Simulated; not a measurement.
**Single-point calculation of Ga2O3**

- system: Ga2O3 (C2/m, 10 atoms in the cell)
- method: DFT LDA, scalar-relativistic, plane waves, PAW, no spin polarisation

The structure derives from an entry of the Crystallography Open Database. Figures and captions count atoms from 1; the log counts them from 0 in places.

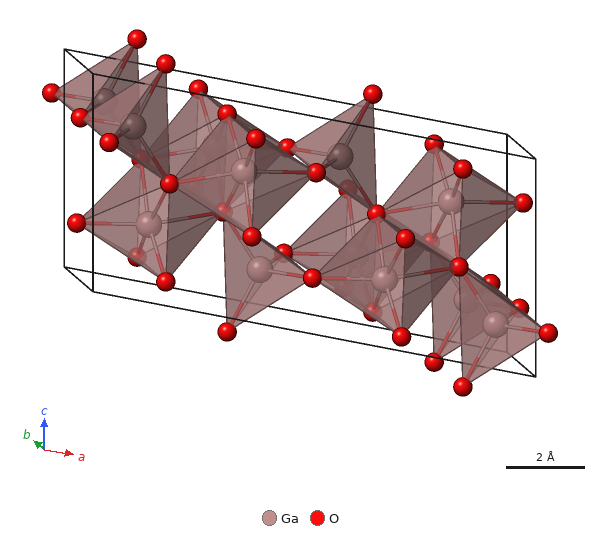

Fig. 1: The input geometry (polyhedral view of the cell 2 times as large as that of the calculation, set on its symmetry axes, seen slightly off an axis; polyhedra are completed across the faces of the cell). An atom can appear more than once, as a periodic image.

### Input file
```yaml
crystal:
  lattice:
    - [6.107, -1.51855, 0.0]
    - [6.107, 1.51855, 0.0]
    - [-1.3859888959, 0.0, 5.630008738]
  atoms:
    - { symbol: Ga, position: [0.0905, 0.0905, 0.7946] }
    - { symbol: Ga, position: [0.9095, 0.9095, 0.2054] }
    - { symbol: Ga, position: [0.65866, 0.65866, 0.31402] }
    - { symbol: Ga, position: [0.34134, 0.34134, 0.68598] }
    - { symbol: O, position: [0.1645, 0.1645, 0.1098] }
    - { symbol: O, position: [0.8355, 0.8355, 0.8902] }
    - { symbol: O, position: [0.1733, 0.1733, 0.5632] }
    - { symbol: O, position: [0.8267, 0.8267, 0.4368] }
    - { symbol: O, position: [0.4959, 0.4959, 0.2566] }
    - { symbol: O, position: [0.5041, 0.5041, 0.7434] }
basis:
  ecutwfc: 420
kpoints:
  mp_grid: { grid: [6, 6, 4] }
hamiltonian:
  xc: lda
scf:
  occupations: { method: gaussian, width: 0.1 }
output:
  forces: true
  stress: true
  eigenvalues: true
```

Run on 2 threads of AMD EPYC (Zen 5), 32 GiB of memory available, shared host.

Command:
```bash
dft run input.yaml --threads 2 --pin off --max-ram 6144MiB --backend cpu --events-out ev --progress --plain --runs-dir out
```

### The program's output
```
basis.fft_grid_basis auto: the FFT boxes are laid along the combinations [[1, -1, 0], [0, 1, 0], [0, 0, 1]] of the cell's own vectors, 3.037, 6.293 and 5.798 Å long. The dense box has 24×45×40 points. Along the cell's own vectors, as sized, it would have 45×45×40, 1.88 times as many. Of the 4 symmetry operations that the crystal satisfies within crystal.symmetry.tolerance (time reversal apart; of a slab, those that keep its plane) the dense box along the cell's own vectors carries 4, and the one as laid loses 2 of those. basis.fft_grid_basis: typed keeps the cell's own vectors: state it where this run's energies or levels are differenced outside the engine with another run's, or held beside a run that keeps those vectors.
Engine: dft, x86_64-unknown-linux-gnu
Pseudopotentials: kind: paw
Pseudopotential: Ga, paw, valence charge 13, recommended cutoff 420 eV (normal), Ga.paw
Pseudopotential: O, paw, valence charge 6, recommended cutoff 420 eV (normal), O.paw
Functional definition: SPW92
  exchange = slater_x
  correlation = pw_c
Crystal: 10 atoms, lattice volume = 104.423 Å³
Basis set: ecut = 420 eV, 2037 PW (Γ), FFT grids on a1−a2, a2, a3
Bands: 54, of which v1, the nominal top of the filled ones, is band 44 counted from 1 (43 counted from 0)
Symmetry: 4 space group operations
Space group: C2/m (ITA 12), of the structure as read, at distance tolerance 4.7e-5 Å
k-points: 47 of 144
Non-local potential: Ga, projectors of the file, l = 0: 2, l = 1: 2, l = 2: 3, l = 3: 1
Non-local potential: O, projectors of the file, l = 0: 2, l = 1: 2, l = 2: 1
PAW form: soft (Blöchl's): semilocal exchange-correlation on the pseudo side does not see the compensation charge
PAW frozen core: Ga, regenerated for the run's functional, and the local potential with it (the file was generated under x = pbe(κ = 0.804, μ = 0.2195149727645171), c = pbe(β = 0.06672455060314922))
PAW frozen core: O, regenerated for the run's functional, and the local potential with it (the file was generated under x = pbe(κ = 0.804, μ = 0.2195149727645171), c = pbe(β = 0.06672455060314922))
PAW one-centre angular grid: Ga, 590 points (default); XC on 64 Gauss nodes
PAW one-centre angular grid: O, 110 points (default); XC on 64 Gauss nodes
Initial density: superposition of atomic densities (neutral atoms: chi_scale 0, normalization atom), corrected by the library's trained network
Initial wavefunctions: pseudopotential atomic-orbital guess
Functional: x = slater, c = lda
SCF iter   1: F=—  HF=-18163.969013 eV  |F-HF|=—  |Δ(HF+E_count)|=         —  Δρ=1.91e-2  dr2=3.17e-1  ethr=1.77e-3  ⟨swp⟩=5.9  Hψ=9313  notcnv=0  defer=24
preconditioner: auto → Resta (q_TF=auto, 2.652 Å⁻¹)  ε∞=4.8  [insulator: Δε(μ)=2.151 eV  Ē_g=17.596 eV  σ=0.100 eV  W_gap=1.00  n_scr=34 (ndim 8)  ℏωp=34.1 eV  f_vac=0.014  D(μ)=0.00/eV (n_scr^D=0)  ε∞_Penn≈4.8]
SCF iter   2: F=—  HF=-18163.877341 eV  |F-HF|=—  |Δ(HF+E_count)|=   9.17e-2  Δρ=4.14e-3  dr2=7.47e-3  ethr=3.61e-4  ⟨swp⟩=2.0  Hψ=3844  notcnv=0  defer=188
SCF iter   3: F=—  HF=-18163.875441 eV  |F-HF|=—  |Δ(HF+E_count)|=   1.90e-3  Δρ=2.02e-3  dr2=2.27e-3  ethr=8.49e-6  ⟨swp⟩=2.4  Hψ=4023  notcnv=0  defer=94
automatic band count: iteration 3 solves 52 bands in place of 54: the levels show a gap, and the empty bands left out lie too high to hold charge; the band table lists the bands solved (type scf.n_extra_bands for more)
SCF iter   4: F=—  HF=-18163.874881 eV  |F-HF|=—  |Δ(HF+E_count)|=   5.60e-4  Δρ=5.30e-4  dr2=1.99e-4  ethr=2.58e-6  ⟨swp⟩=2.9  Hψ=4863  notcnv=0  defer=94
SCF iter   5: F=—  HF=-18163.874756 eV  |F-HF|=—  |Δ(HF+E_count)|=   1.25e-4  Δρ=1.42e-4  dr2=1.50e-5  ethr=2.26e-7  ⟨swp⟩=2.0  Hψ=4228  notcnv=0  defer=94
SCF iter   6: F=—  HF=-18163.874764 eV  |F-HF|=—  |Δ(HF+E_count)|=   7.48e-6  Δρ=2.75e-5  dr2=6.41e-7  ethr=1.71e-8  ⟨swp⟩=3.0  Hψ=4453  notcnv=0  defer=94
SCF iter   7: F=—  HF=-18163.874764 eV  |F-HF|=—  |Δ(HF+E_count)|=   1.37e-8  Δρ=1.43e-5  dr2=1.80e-7  ethr=1.14e-10  ⟨swp⟩=8.6  Hψ=10446  notcnv=0
SCF iter   8: F=-18163.874764 eV  HF=-18163.874764 eV  |F-HF|=3.42e-9  |Δ(HF+E_count)|=   5.07e-8  Δρ=3.98e-6  dr2=1.26e-8  ethr=1.14e-10  ⟨swp⟩=4.0  Hψ=8712  notcnv=0
SCF 1 converged in 8 iterations: F = -18163.874764 eV  dr2 = 1.26e-8
  greatest PAW one-centre occupation: 0.998 electrons in one spin orbital (limit 2), on the Ga atom at site 3 (counted from 0), in its partial waves of l = 2
SCF converged after 8 iterations
Free energy (F): -18163.874764 eV
Harris-Foulkes:  -18163.874764 eV  (|F-HF|=3.42e-9)
Internal energy: -18163.874764 eV  (E = F + TS)
E sigma→0 (E₀):  -18163.874764 eV
Fermi energy:    8.994618 eV
--- Per-component energies (eV) ---
  E_band       = -126.248461
  E_kinetic    = 1514.322458
  E_local      = -9096.366332  (includes V_loc(G=0)·N_el)
  E_nonlocal   = 2039.699224
  E_hartree    = 4071.297816
  E_xc         = -703.741168
  E_vxc        = -786.888858  (∫ρ·V_xc dr)
  E_paw        = -8571.823145  (= ΣΔE_a)
  E_vpaw       = -1939.628500  (= ΣTr[D̂ρ^β])
  E_aug_tail   = 0.014523  (compensation charges beyond the density's cutoff)
  E_ewald      = -7424.773589
  E_core_change = 7.495449  (= ΣΔE_core)
  E_smearing   = -0.000000  (= −TS)
  E_closure    = 0.000000  (closes the sum)
  Σ components = -18163.874764   (vs F -18163.874764, Δ=0.00e0)
--- Forces (eV/Å), atoms counted from 1 ---
  atom   1  Ga     0.01811552    -0.00000000     0.05620424
  atom   2  Ga    -0.01811552     0.00000000    -0.05620424
  atom   3  Ga    -0.00929167    -0.00000000     0.02172015
  atom   4  Ga     0.00929167     0.00000000    -0.02172015
  atom   5  O     -0.07408249     0.00000000    -0.04830465
  atom   6  O      0.07408249    -0.00000000     0.04830465
  atom   7  O      0.03813737     0.00000000    -0.02091296
  atom   8  O     -0.03813737    -0.00000000     0.02091296
  atom   9  O      0.03412693     0.00000000    -0.01795693
  atom  10  O     -0.03412693    -0.00000000     0.01795693
  max |Σ_I F_I| component: 0.00e0 eV/Å
--- Stress (GPa, compression-positive) ---
       -3.737919       0.000000      -0.024893
        0.000000      -3.994662       0.000000
       -0.024893       0.000000      -4.420488
  P = ⅓ Tr σ = -4.0510 GPa (-40.510 kbar)
--- Band table (eV; the first three rows and the last of 47) ---
  k-point 0: bands = ["-10.9139", "-9.7137", "-9.6800", "-9.5675", "-9.0617", "-9.0597", "-5.2017", "-5.1756", "-5.1699", "-5.1148", "-4.9857", "-4.9738", "-4.9730", "-4.9574", "-4.9005", "-4.7754", "-4.7661", "-4.7649", "-4.7187", "-4.7087", "-4.6897", "-4.6755", "-4.6322", "-4.5234", "-4.3578", "-4.3083", "0.7053", "1.8095", "3.0261", "3.5840", "4.2417", "5.1101", "5.2114", "5.5753", "5.8157", "5.8921", "6.1559", "6.2077", "6.8375", "7.1397", "7.1645", "7.3496", "7.5419", "7.8140", "10.1608", "13.3891", "14.3776", "14.4460", "15.4397", "16.4151", "17.0285", "17.0848"]
  k-point 1: bands = ["-10.8009", "-9.9148", "-9.6963", "-9.4758", "-9.1403", "-9.0108", "-5.1846", "-5.1773", "-5.1714", "-5.1114", "-5.0771", "-5.0086", "-4.9551", "-4.9328", "-4.8898", "-4.7984", "-4.7891", "-4.7593", "-4.7582", "-4.6978", "-4.6876", "-4.6564", "-4.6304", "-4.4820", "-4.4727", "-4.1081", "0.9848", "2.0758", "2.7139", "3.6222", "4.3827", "5.1215", "5.3717", "5.4411", "5.7510", "5.7885", "5.9550", "6.2192", "6.5737", "6.9319", "7.1809", "7.2538", "7.3560", "7.5647", "11.0934", "13.5736", "14.2090", "14.5898", "15.2871", "16.1507", "16.9813", "17.4506"]
  k-point 2: bands = ["-10.6215", "-10.1572", "-9.7059", "-9.4048", "-9.1733", "-9.0182", "-5.1784", "-5.1734", "-5.1554", "-5.1409", "-5.0877", "-5.0775", "-4.9308", "-4.8953", "-4.8934", "-4.8271", "-4.8252", "-4.7733", "-4.7337", "-4.7235", "-4.6858", "-4.6290", "-4.6198", "-4.5333", "-4.4430", "-3.9996", "1.6183", "1.8611", "2.6959", "3.4803", "4.5650", "5.0969", "5.2346", "5.5170", "5.7654", "5.7709", "5.8983", "6.2370", "6.2536", "6.3970", "7.1652", "7.1951", "7.3200", "7.5275", "12.5193", "12.6373", "14.4270", "14.8781", "15.4267", "15.4392", "17.4902", "17.5584"]
  k-point 46: bands = ["-10.4836", "-10.0628", "-9.8736", "-9.5418", "-9.2152", "-8.9608", "-5.1831", "-5.1815", "-5.1804", "-5.1539", "-5.1057", "-5.1045", "-4.9733", "-4.9230", "-4.9102", "-4.8944", "-4.8276", "-4.8225", "-4.7534", "-4.7489", "-4.6837", "-4.6692", "-4.6270", "-4.5876", "-4.0210", "-3.8286", "2.0400", "2.3349", "2.5401", "3.0926", "4.1413", "4.5959", "4.8384", "5.0937", "5.3567", "5.6323", "5.9643", "6.5633", "6.9305", "7.1153", "7.1794", "7.2132", "7.2285", "7.8281", "12.9239", "13.0411", "13.9743", "14.2363", "14.6146", "15.2358", "17.3685", "17.8357"]
```

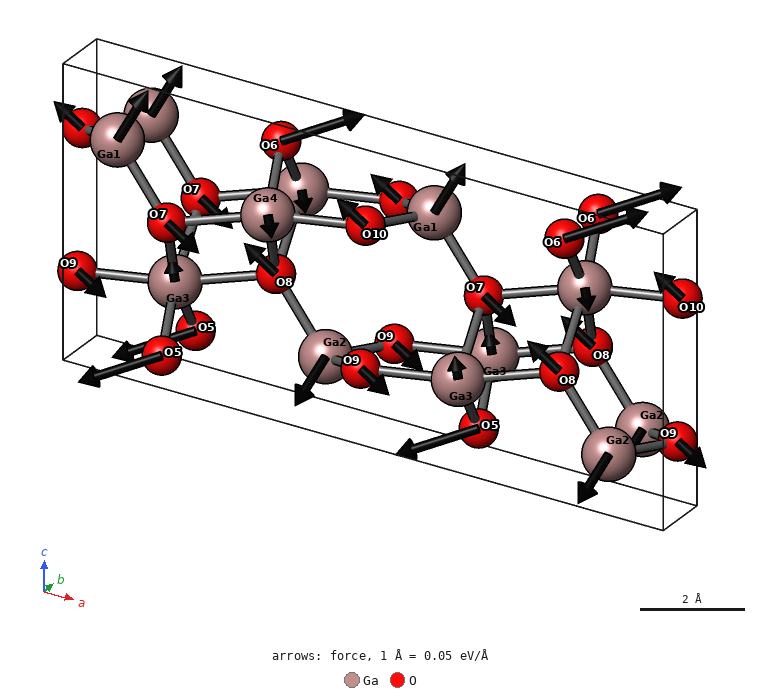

Fig. 2: Forces on the atoms as black arrows (ball-and-stick view of the cell 2 times as large as that of the calculation, set on its symmetry axes, seen slightly off an axis; atoms are numbered from 1 in the order of the input). The largest act on O5, O6 (0.09 eV/Å); Ga1, Ga2 (0.06 eV/Å); O7, O8, O9, O10 (0.04 eV/Å). The geometry is not a stationary point of this energy.

### Results in brief

| quantity | value |
| --- | --- |
| outcome | converged |
| space group (tolerance 0.01 Å) | C2/m (12) |
| electrons treated | 88 |
| free energy | −18163.8748 eV |
| Fermi energy | 8.995 eV |
| gap on the k-point mesh | 2.33 eV |
| pressure | −4.05 GPa |
| largest force (length of the vector) | 0.088 eV/Å |
| wall time | 2.9 s (CPU time 5.5 s) |
| peak memory | 0.56 GiB |
